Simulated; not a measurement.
## Polarisability and absorbance of two-dimensional CdH2S2 (model structure)

Aim: how much light one layer of CdH2S2 (model structure) absorbs, and at which energies. The structure is a model built here, which may or may not match a known phase.

Method: DFT, PBE, plane-wave PAW, default files, scalar-relativistic, independent-particle optical response without local fields.

### Step 1. The structure

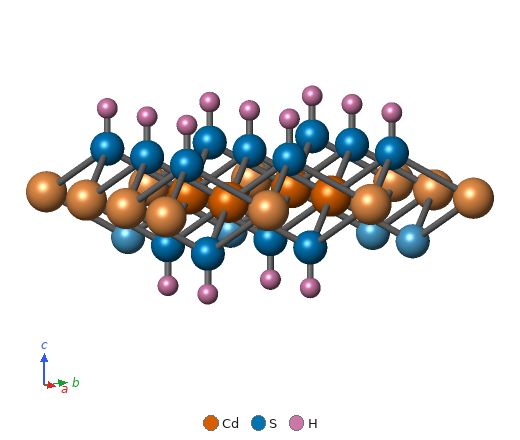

The starting structure, seen from the side, with the c axis up (cadmium orange, sulfur blue, hydrogen pink). 2×2×1 cells are drawn. Some periodic images of atoms are drawn too.

The cell holds 5 atoms: 1 Cd, 2 S and 2 H. Its edges and angles: a = 4.246 Å, b = 4.246 Å, c = 33.872 Å, α = 90.0°, β = 90.0°, γ = 120.0°. All O replaced by S in a single layer of CdH2O2. Vacuum lies along c. The height across the vacuum is the one that the program set for its solve, not the one typed.

### Step 2. Relaxation

Spectra hang on bond lengths, so the cell is first brought to its minimum.

This step: DFT, PBE, plane-wave PAW, default files, scalar-relativistic, relaxation.

Contents of input.yaml:

```yaml
crystal:
  lattice:
    - [4.24567366, 0.0, 0.0]
    - [-2.12283683, 3.67686125, 0.0]
    - [0.0, 0.0, 20.16976015]
  atoms:
    - { symbol: Cd, position: [0.33333333, 0.66666667, 0.5] }
    - { symbol: S, position: [0.0, 0.0, 0.56689574] }
    - { symbol: S, position: [0.66666667, 0.33333333, 0.43310426] }
    - { symbol: H, position: [0.0, 0.0, 0.62483508] }
    - { symbol: H, position: [0.66666667, 0.33333333, 0.37516492] }
  periodic: [true, true, false]
kpoints:
  mp_grid: { grid: [7, 7, 1] }
scf:
  occupations: { method: fermi_dirac, width: 0.05 }
hamiltonian:
  xc: pbe
  pseudopotentials: { kind: paw }
output:
  forces: true
  stress: true
relax:
  f_tol: 0.02
  max_steps: 50
  cell: {}
```

The run is started by

```sh
$ dft run input.yaml --threads 4 --pin off --max-ram 8192MiB --backend cpu --events-out ev --progress --plain --runs-dir out
```

Numbers of over 12 decimals in the logs are rounded to 6 here.

Output:

```text
Warning: crystal.periodic: the lattice vector that does not repeat stood 0.000° off the slab's normal, 20.170 Å along it as the deck builds it. The run solves the slab on a vector along the normal, 33.872 Å long, with every atom where it was (on the deck's vector they left 15.13 Å outside them, and the widest stretch free of ions among them is 1.35 Å). A fractional position that the run reports is one of the run's ce [...]
crystal.periodic: the lattice vector that does not repeat stood 0.000° off the slab's normal, 20.170 Å along it as the deck builds it. The run solves the slab on a vector along the normal, 33.872 Å long, with every atom where it was (on the deck's vector they left 15.13 Å outside them, and the widest stretch free of ions among them is 1.35 Å). A fractional position that the run reports is one of the run's cell, which [...]
Engine: dft, x86_64-unknown-linux-gnu
Pseudopotentials: kind: paw
Pseudopotential: Cd, paw, valence charge 20, recommended cutoff 420 eV (normal), Cd.paw
Pseudopotential: S, paw, valence charge 6, recommended cutoff 420 eV (normal), S.paw
Pseudopotential: H, paw, valence charge 1, recommended cutoff 420 eV (normal), H.paw
Functional definition: PBE
  parameter kappa = 0.804
  parameter beta = 0.066725
  exchange = pbe_x(kappa = kappa, mu = beta*pi^2/3)
  correlation = pbe_c(beta = beta)
Crystal: 5 atoms, lattice volume = 528.761 Å³
Basis set: ecut = 420 eV, 10247 PW (Γ), exchange–correlation on 60×60×480 points (8 copies of the dense FFT grid, shifted against one another)
Bands: 22, of which v1, the nominal top of the filled ones, is band 17 counted from 1 (16 counted from 0)
Symmetry: 12 space group operations
Space group: P-3m1 (ITA 164), of the structure as read, at distance tolerance 8.1e-5 Å
k-points: 8 of 49
Non-local potential: Cd, projectors of the file, l = 0: 3, l = 1: 2, l = 2: 2, l = 3: 1
Non-local potential: S, projectors of the file, l = 0: 2, l = 1: 2, l = 2: 2
Non-local potential: H, projectors of the file, l = 0: 2, l = 1: 1
PAW form: soft (Blöchl's): semilocal exchange-correlation on the pseudo side does not see the compensation charge
PAW one-centre angular grid: Cd, 590 points (default); XC on 64 Gauss nodes
PAW one-centre angular grid: S, 110 points (default); XC on 64 Gauss nodes
PAW one-centre angular grid: H, 110 points (default); XC on 64 Gauss nodes
Initial density: superposition of atomic densities (neutral atoms: chi_scale 0, normalization atom), corrected by the library's trained network
Initial wavefunctions: pseudopotential atomic-orbital guess
Functional: x = pbe(κ = 0.804, μ = 0.219515), c = pbe(β = 0.066725)
SCF iter   1: F=—  HF=-10090.388402 eV  |F-HF|=—  |Δ(HF+E_count)|=         —  Δρ=8.26e-4  dr2=2.17e-2  ethr=1.77e-3  ⟨swp⟩=13.0  Hψ=1399  notcnv=0
preconditioner: auto → Resta (q_TF=auto, 1.727 Å⁻¹)  ε∞=1.5  [insulator: Δε(μ)=2.485 eV  Ē_g=11.238 eV  σ=0.050 eV  W_gap=1.00  n_scr=36 (ndim 8)  ℏωp=8.2 eV  f_vac=0.804  D(μ)=0.00/eV (n_scr^D=0)  ε∞_Penn≈1.5  vacuum switching on, ρ_ref=9.2e-3 e/Å³]
SCF iter   2: F=—  HF=-10090.387362 eV  |F-HF|=—  |Δ(HF+E_count)|=   1.04e-3  Δρ=5.07e-4  dr2=5.26e-3  ethr=6.38e-5  ⟨swp⟩=2.5  Hψ=369  notcnv=0  defer=7
SCF iter   3: F=—  HF=-10090.388789 eV  |F-HF|=—  |Δ(HF+E_count)|=   1.43e-3  Δρ=2.64e-4  dr2=6.83e-4  ethr=1.55e-5  ⟨swp⟩=2.1  Hψ=275  notcnv=0  defer=7
SCF iter   4: F=—  HF=-10090.388774 eV  |F-HF|=—  |Δ(HF+E_count)|=   1.48e-5  Δρ=7.43e-5  dr2=2.23e-5  ethr=2.01e-6  ⟨swp⟩=2.9  Hψ=330  notcnv=0  defer=7
SCF iter   5: F=—  HF=-10090.388610 eV  |F-HF|=—  |Δ(HF+E_count)|=   1.63e-4  Δρ=2.34e-5  dr2=3.49e-6  ethr=6.54e-8  ⟨swp⟩=3.5  Hψ=387  notcnv=0  defer=7
SCF iter   6: F=—  HF=-10090.388611 eV  |F-HF|=—  |Δ(HF+E_count)|=   4.37e-7  Δρ=8.37e-6  dr2=5.92e-7  ethr=1.03e-8  ⟨swp⟩=2.8  Hψ=323  notcnv=0  defer=7
SCF iter   7: F=-10090.388611 eV  HF=-10090.388611 eV  |F-HF|=2.90e-8  |Δ(HF+E_count)|=   1.58e-7  Δρ=1.78e-6  dr2=1.59e-8  ethr=2.94e-10  ⟨swp⟩=4.4  Hψ=825  notcnv=0
SCF 1 converged in 7 iterations: F = -10090.388611 eV  dr2 = 1.59e-8
  greatest PAW one-centre occupation: 1.000 electrons in one spin orbital (limit 2), on the Cd atom at site 0 (counted from 0), in its partial waves of l = 0
relax step   1: F+E_penalty+E_count = -10090.38861066 eV  Δ(F+E_penalty+E_count) = +0.000e0 eV  max|allowed force component| = 7.974e0 eV/Å  Δτ_max = 0.0000 Å  P = -1.207 N/m  Ω = 528.761 Å³  fix = [c, alpha, beta]  reactions: c -0.000 N/m  (7 SCF iters, dr2 threshold 1.00e-7 eV, accepted)
Crystal: 5 atoms, lattice volume = 525.108 Å³
Basis set: ecut = 420 eV, 10199 PW (Γ), exchange–correlation on 60×60×480 points (8 copies of the dense FFT grid, shifted against one another)
Initial density: handed on by an earlier stage of this run
Initial wavefunctions: those handed on with the density
iter 1 solved again at ethr=1.20e-3 eV; its pass at ethr=3.10e-3 eV (dr2=4.08e-1 eV) is discarded
SCF iter   1: F=—  HF=-10091.404828 eV  |F-HF|=—  |Δ(HF+E_count)|=         —  Δρ=1.02e-2  dr2=4.15e-1  ethr=1.20e-3  ⟨swp⟩=1.5  Hψ=1196  notcnv=0
preconditioner: auto → Resta (q_TF=auto, 1.729 Å⁻¹)  ε∞=1.5  [insulator: Δε(μ)=2.450 eV  Ē_g=11.253 eV  σ=0.050 eV  W_gap=1.00  n_scr=36 (ndim 8)  ℏωp=8.3 eV  f_vac=0.816  D(μ)=0.00/eV (n_scr^D=0)  ε∞_Penn≈1.5  vacuum switching on, ρ_ref=9.2e-3 e/Å³]
SCF iter   2: F=—  HF=-10091.323196 eV  |F-HF|=—  |Δ(HF+E_count)|=   8.16e-2  Δρ=3.67e-3  dr2=3.80e-2  ethr=1.20e-3  ⟨swp⟩=3.4  Hψ=349  notcnv=0  defer=1
SCF iter   3: F=—  HF=-10091.319366 eV  |F-HF|=—  |Δ(HF+E_count)|=   3.83e-3  Δρ=2.01e-3  dr2=8.22e-3  ethr=1.12e-4  ⟨swp⟩=2.6  Hψ=349  notcnv=0  defer=4
SCF iter   4: F=—  HF=-10091.319749 eV  |F-HF|=—  |Δ(HF+E_count)|=   3.83e-4  Δρ=1.38e-4  dr2=1.02e-4  ethr=2.42e-5  ⟨swp⟩=2.0  Hψ=266  notcnv=0  defer=4
SCF iter   5: F=—  HF=-10091.319537 eV  |F-HF|=—  |Δ(HF+E_count)|=   2.12e-4  Δρ=4.36e-5  dr2=9.93e-6  ethr=3.00e-7  ⟨swp⟩=2.9  Hψ=307  notcnv=0  defer=7
SCF iter   6: F=—  HF=-10091.319537 eV  |F-HF|=—  |Δ(HF+E_count)|=   1.88e-8  Δρ=1.01e-5  dr2=5.28e-7  ethr=2.92e-8  ⟨swp⟩=2.4  Hψ=316  notcnv=0  defer=7
SCF iter   7: F=-10091.319537 eV  HF=-10091.319537 eV  |F-HF|=1.66e-8  |Δ(HF+E_count)|=   7.64e-8  Δρ=2.17e-6  dr2=3.01e-8  ethr=1.47e-9  ⟨swp⟩=5.8  Hψ=712  notcnv=0
SCF 2 converged in 7 iterations: F = -10091.319537 eV  dr2 = 3.01e-8
relax step   2: F+E_penalty+E_count = -10091.31953690 eV  Δ(F+E_penalty+E_count) = -9.309e-1 eV  max|allowed force component| = 2.839e0 eV/Å  Δτ_max = 0.1947 Å  P = +0.827 N/m  Ω = 525.108 Å³  energy of the carried Pulay correction = +3.485e-4 eV  fix = [c, alpha, beta]  reactions: c +0.000 N/m  (7 SCF iters, dr2 threshold 5.00e-7 eV, accepted)
Crystal: 5 atoms, lattice volume = 514.048 Å³
Basis set: ecut = 420 eV, 9911 PW (Γ), exchange–correlation on 60×60×480 points (8 copies of the dense FFT grid, shifted against one another)
iter 1 solved again at ethr=8.16e-4 eV; its pass at ethr=3.10e-3 eV (dr2=2.77e-1 eV) is discarded
SCF iter   1: F=—  HF=-10091.650286 eV  |F-HF|=—  |Δ(HF+E_count)|=         —  Δρ=1.01e-2  dr2=2.95e-1  ethr=8.16e-4  ⟨swp⟩=1.4  Hψ=1157  notcnv=0
eigensolver tolerance schedule calibrated: the retry pair's looser diagonalisation under-reported the residual by θ = 0.06 (0.10/decade); ethr = c·dr2/N_el runs at the constant in force after the calibration composes with the one it found (an armed cap, an earlier calibration), c = 9.3e-2
preconditioner: auto → Resta (q_TF=auto, 1.735 Å⁻¹)  ε∞=1.6  [insulator: Δε(μ)=2.300 eV  Ē_g=10.771 eV  σ=0.050 eV  W_gap=1.00  n_scr=24 (ndim 8)  ℏωp=8.4 eV  f_vac=0.795  D(μ)=0.00/eV (n_scr^D=0)  ε∞_Penn≈1.6  vacuum switching on, ρ_ref=8.4e-3 e/Å³]
SCF iter   2: F=—  HF=-10091.595840 eV  |F-HF|=—  |Δ(HF+E_count)|=   5.44e-2  Δρ=3.92e-3  dr2=3.65e-2  ethr=8.09e-4  ⟨swp⟩=3.1  Hψ=301  notcnv=0
SCF iter   3: F=—  HF=-10091.591315 eV  |F-HF|=—  |Δ(HF+E_count)|=   4.53e-3  Δρ=1.44e-3  dr2=6.54e-3  ethr=1.00e-4  ⟨swp⟩=2.4  Hψ=331  notcnv=0  defer=1
SCF iter   4: F=—  HF=-10091.590717 eV  |F-HF|=—  |Δ(HF+E_count)|=   5.98e-4  Δρ=1.75e-4  dr2=1.94e-4  ethr=1.79e-5  ⟨swp⟩=2.6  Hψ=280  notcnv=0  defer=1
SCF iter   5: F=—  HF=-10091.590499 eV  |F-HF|=—  |Δ(HF+E_count)|=   2.18e-4  Δρ=6.27e-5  dr2=2.45e-5  ethr=5.33e-7  ⟨swp⟩=2.4  Hψ=277  notcnv=0  defer=1
SCF iter   6: F=—  HF=-10091.590498 eV  |F-HF|=—  |Δ(HF+E_count)|=   1.06e-6  Δρ=2.49e-5  dr2=2.38e-6  ethr=6.73e-8  ⟨swp⟩=3.5  Hψ=380  notcnv=0  defer=1
SCF iter   7: F=-10091.590497 eV  HF=-10091.590497 eV  |F-HF|=8.54e-8  |Δ(HF+E_count)|=   4.37e-7  Δρ=4.73e-6  dr2=7.96e-8  ethr=1.37e-9  ⟨swp⟩=5.6  Hψ=693  notcnv=0
SCF 3 converged in 7 iterations: F = -10091.590497 eV  dr2 = 7.96e-8
relax step   3: F+E_penalty+E_count = -10091.59049735 eV  Δ(F+E_penalty+E_count) = -2.710e-1 eV  max|allowed force component| = 8.627e-1 eV/Å  Δτ_max = 0.1941 Å  P = +0.080 N/m  Ω = 514.048 Å³  energy of the carried Pulay correction = +1.419e-3 eV  fix = [c, alpha, beta]  reactions: c +0.000 N/m  (7 SCF iters, dr2 threshold 5.00e-7 eV, accepted)
[...]
relax step   4: F+E_penalty+E_count = -10091.61286343 eV  Δ(F+E_penalty+E_count) = -2.237e-2 eV  max|allowed force component| = 2.097e-1 eV/Å  Δτ_max = 0.0219 Å  P = +0.200 N/m  Ω = 515.653 Å³  energy of the carried Pulay correction = +1.262e-3 eV  fix = [c, alpha, beta]  reactions: c +0.000 N/m  (6 SCF iters, dr2 threshold 5.00e-7 eV, accepted)
[...]
relax step   5: F+E_penalty+E_count = -10091.61503812 eV  Δ(F+E_penalty+E_count) = -2.175e-3 eV  max|allowed force component| = 1.749e-2 eV/Å  Δτ_max = 0.0092 Å  P = +0.119 N/m  Ω = 518.631 Å³  energy of the carried Pulay correction = +9.726e-4 eV  fix = [c, alpha, beta]  reactions: c +0.000 N/m  (5 SCF iters, dr2 threshold 5.00e-7 eV, accepted)
[...]
relax step   6: F+E_penalty+E_count = -10091.61510123 eV  Δ(F+E_penalty+E_count) = -6.311e-5 eV  max|allowed force component| = 5.282e-3 eV/Å  Δτ_max = 0.0024 Å  P = +0.033 N/m  Ω = 520.435 Å³  energy of the carried Pulay correction = +7.980e-4 eV  fix = [c, alpha, beta]  reactions: c +0.000 N/m  (5 SCF iters, dr2 threshold 1.56e-8 eV, accepted)
Initial wavefunctions: pseudopotential atomic-orbital guess (no wavefunctions were taken with the density)
iter 1 solved again at ethr=1.52e-6 eV; its pass at ethr=3.10e-3 eV (dr2=5.15e-4 eV) is discarded
SCF iter   1: F=—  HF=-10091.614706 eV  |F-HF|=—  |Δ(HF+E_count)|=         —  Δρ=1.61e-5  dr2=1.95e-7  ethr=1.52e-6  ⟨swp⟩=4.1  Hψ=1810  notcnv=0
eigensolver tolerance schedule: the retry pair's looser diagonalisation over-reported the residual by 2636.85 of it (diagonalisation noise at an unbounded share of the residual, at the tolerance the schedule requests for it); recorded, not acted on — ethr = c·dr2/N_el stays at c = 1.0e-1
preconditioner: auto → Resta (q_TF=auto, 1.731 Å⁻¹)  ε∞=1.6  [insulator: Δε(μ)=2.294 eV  Ē_g=10.812 eV  σ=0.050 eV  W_gap=1.00  n_scr=24 (ndim 8)  ℏωp=8.3 eV  f_vac=0.801  D(μ)=0.00/eV (n_scr^D=0)  ε∞_Penn≈1.6  vacuum switching on, ρ_ref=8.5e-3 e/Å³]
SCF iter   2: F=—  HF=-10091.614492 eV  |F-HF|=—  |Δ(HF+E_count)|=   2.14e-4  Δρ=7.73e-6  dr2=5.30e-8  ethr=5.75e-10  ⟨swp⟩=4.2  Hψ=487  notcnv=0
SCF iter   3: F=—  HF=-10091.614492 eV  |F-HF|=—  |Δ(HF+E_count)|=   1.12e-7  Δρ=2.40e-6  dr2=7.41e-9  ethr=1.56e-10  ⟨swp⟩=2.0  Hψ=275  notcnv=0
SCF iter   4: F=—  HF=-10091.614492 eV  |F-HF|=—  |Δ(HF+E_count)|=   1.07e-8  Δρ=4.26e-7  dr2=4.85e-10  ethr=2.18e-11  ⟨swp⟩=3.8  Hψ=403  notcnv=0
SCF iter   5: F=—  HF=-10091.614492 eV  |F-HF|=—  |Δ(HF+E_count)|=  2.89e-10  Δρ=1.32e-7  dr2=4.54e-11  ethr=1.43e-12  ⟨swp⟩=2.8  Hψ=318  notcnv=0
SCF iter   6: F=-10091.614492 eV  HF=-10091.614492 eV  |F-HF|=2.91e-11  |Δ(HF+E_count)|=  4.18e-11  Δρ=3.18e-8  dr2=8.47e-12  ethr=1.00e-12  ⟨swp⟩=8.1  Hψ=943  notcnv=0
SCF 7 converged in 6 iterations: F = -10091.614492 eV  dr2 = 8.47e-12
relax step   7: F+E_penalty+E_count = -10091.61449238 eV  Δ(F+E_penalty+E_count) = +6.088e-4 eV  max|allowed force component| = 5.603e-3 eV/Å  Δτ_max = 0.0000 Å  P = +0.020 N/m  Ω = 520.435 Å³  fix = [c, alpha, beta]  reactions: c +0.000 N/m  stress off target by 1.99e-2 N/m on what of the cell is left free  SCF on the basis re-selected at this cell (its energy is not comparable with the rows above)  (6 SCF iters)
basis re-selected at this cell: Δ(F+E_penalty+E_count) = +6.088e-4 eV, ΔP = -0.013 N/m vs the last step (what re-selecting the basis moved, of the pressure what is left beyond the Pulay correction that the steps carried, after the strain that the cell walked since its last selection, with what the two solves' SCF thresholds leave and, on support functions, any second-order correction that the steps lacked; it is no m [...]
SCF converged after 6 iterations
Free energy (F): -10091.614492 eV
Harris-Foulkes:  -10091.614492 eV  (|F-HF|=2.91e-11)
Internal energy: -10091.614492 eV  (E = F + TS)
E sigma→0 (E₀):  -10091.614492 eV
Fermi energy:    -3.622800 eV
--- Per-component energies (eV) ---
  E_band       = -890.827519
  E_kinetic    = 743.494217
  E_local      = -53498.922413  (includes V_loc(G=0)·N_el)
  E_nonlocal   = 94.895257
  E_hartree    = 26370.080279
  E_xc         = -387.137935
  E_vxc        = -417.175501  (∫ρ·V_xc dr)
  E_paw        = -5286.205066  (= ΣΔE_a)
  E_vpaw       = -553.276948  (= ΣTr[D̂ρ^β])
  E_aug_tail   = -0.002381  (compensation charges beyond the density's cutoff)
  E_ewald      = 21872.183550
  E_smearing   = -0.000000  (= −TS)
  E_closure    = -0.000000  (closes the sum)
  Σ components = -10091.614492   (vs F -10091.614492, Δ=0.00e0)
--- Forces (eV/Å), atoms counted from 1 ---
  atom   1  Cd     0.00000000     0.00000000     0.00000000
  atom   2  S     -0.00000000    -0.00000000    -0.00334904
  atom   3  S      0.00000000     0.00000000     0.00334904
  atom   4  H     -0.00000000    -0.00000000     0.00560326
  atom   5  H      0.00000000     0.00000000    -0.00560326
  max |Σ_I F_I| component: 9.25e-18 eV/Å
--- 2D stress c σ (N/m, compression-positive) ---
        0.019931       0.000000      -0.000000
       -0.000000       0.019931       0.000000
       -0.000000       0.000000       0.000000
  P = ½ c Tr σ = 0.0199 N/m
--- Relaxed structure (6 steps of the walk, 6 accepted, 1 SCFs on fresh bases) ---
  F+E_penalty+E_count = -10091.61449238 eV   max|allowed force component| = 5.603e-3 eV/Å   (the final SCF, on the basis selected at the relaxed cell)
  cell:  # Å, volume = 520.4354 Å³
    - [4.212117, 0, 0]
    - [-2.106058, 3.647800, 0]
    - [0, 0, 33.871574]
  atoms:
    - { symbol: Cd, position: [0.333333, 0.666667, 0.297739] }
    - { symbol: S, position: [4.331787676375581e-18, -1.3910959459235536e-17, 0.334763] }
    - { symbol: S, position: [0.666667, 0.333333, 0.260715] }
    - { symbol: H, position: [5.260920778562501e-18, -1.2052693254861705e-17, 0.374715] }
    - { symbol: H, position: [0.666667, 0.333333, 0.220763] }
```

The job ended after 16 s (4 threads of Intel Xeon Platinum 8488C (Sapphire Rapids), shared host; peak memory 0.92 GiB; 36 s of CPU time).

With the open boundary the program solves in a cell lengthened to 33.9 Å along the normal; volumes below are of that cell.

The steps of the relaxation:

```tsv
step	energy less that of the first step (eV)	largest force component (eV/Å)	volume (Å³)
1	0.0000	7.9742	528.76
2	-0.9309	2.8391	525.11
3	-1.2019	0.8627	514.05
4	-1.2243	0.2097	515.65
5	-1.2264	0.0175	518.63
6	-1.2265	0.0053	520.44
7*	-1.2259	0.0056	520.44
```

Relaxation steps marked * repeat the geometry before them on a plane-wave basis chosen anew for their cell, so energy and pressure can jump there.

Forces are held to the 12 operations that the run works with; a distortion that breaks them can't arise in this run.

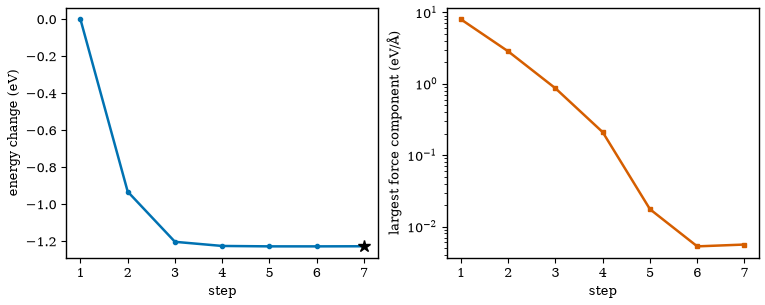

Energy and largest force along the relaxation. Stars mark steps on a basis chosen anew.

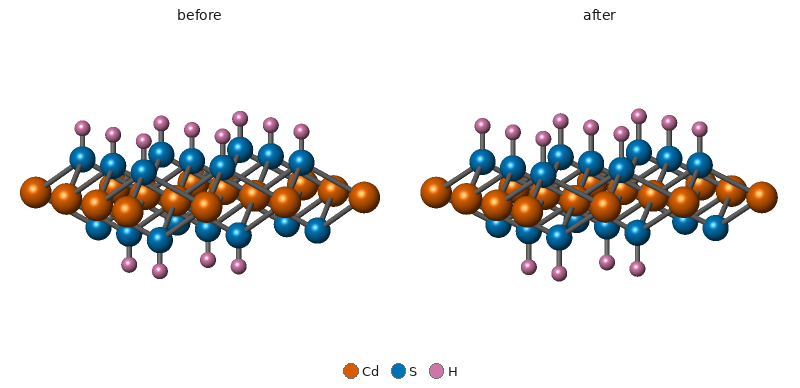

Before and after, at one scale.

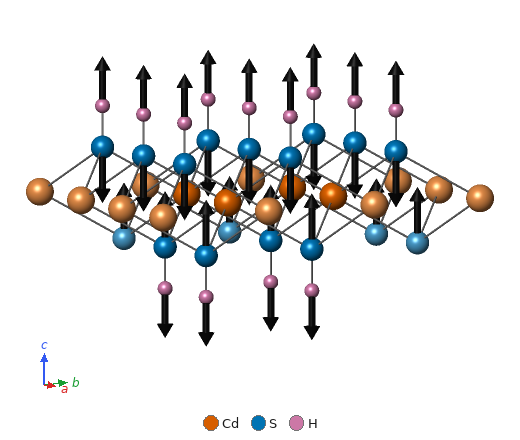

Displacements in the relaxation, exaggerated, measured against the changing cell; the longest in the cell stands for 0.10 Å. 2×2×1 cells are drawn. Some periodic images of atoms are drawn too.

```tsv
cell as run	before	after	change
a (Å)	4.246	4.212	-0.8 %
b (Å)	4.246	4.212	-0.8 %
```

The atoms that moved most (Å, along periodic axes as changes of fractional coordinates times the final cell, across vacuum about the mean position):

```tsv
atom	dx	dy	dz	length
S2	0.000	0.000	-0.095	0.095
S3	0.000	0.000	0.095	0.095
H5	0.000	0.000	-0.089	0.089
H4	0.000	0.000	0.089	0.089
```

Final coordinates:

```xyz
5
Lattice="4.2121 0.0000 0.0000 -2.1061 3.6478 0.0000 0.0000 0.0000 33.8716" Properties=species:S:1:pos:R:3
Cd    0.0000    2.4319   10.0849
S     0.0000    0.0000   11.3389
S     2.1061    1.2159    8.8308
H     0.0000    0.0000   12.6922
H     2.1061    1.2159    7.4776
```

The relaxation ends with a largest force component of 0.0056 eV/Å.

(Part 1 of 2 ends here.)

[Logs are printed without paths, hosts, clocks, repeated set-up lines and the standing remarks that a program may print on its own settings, such as how far it seeks lower states.]

[Hosts, paths, dates, database ids (printed as entryN), source tags and the programs' standing remarks are cut or masked in the printed files.]
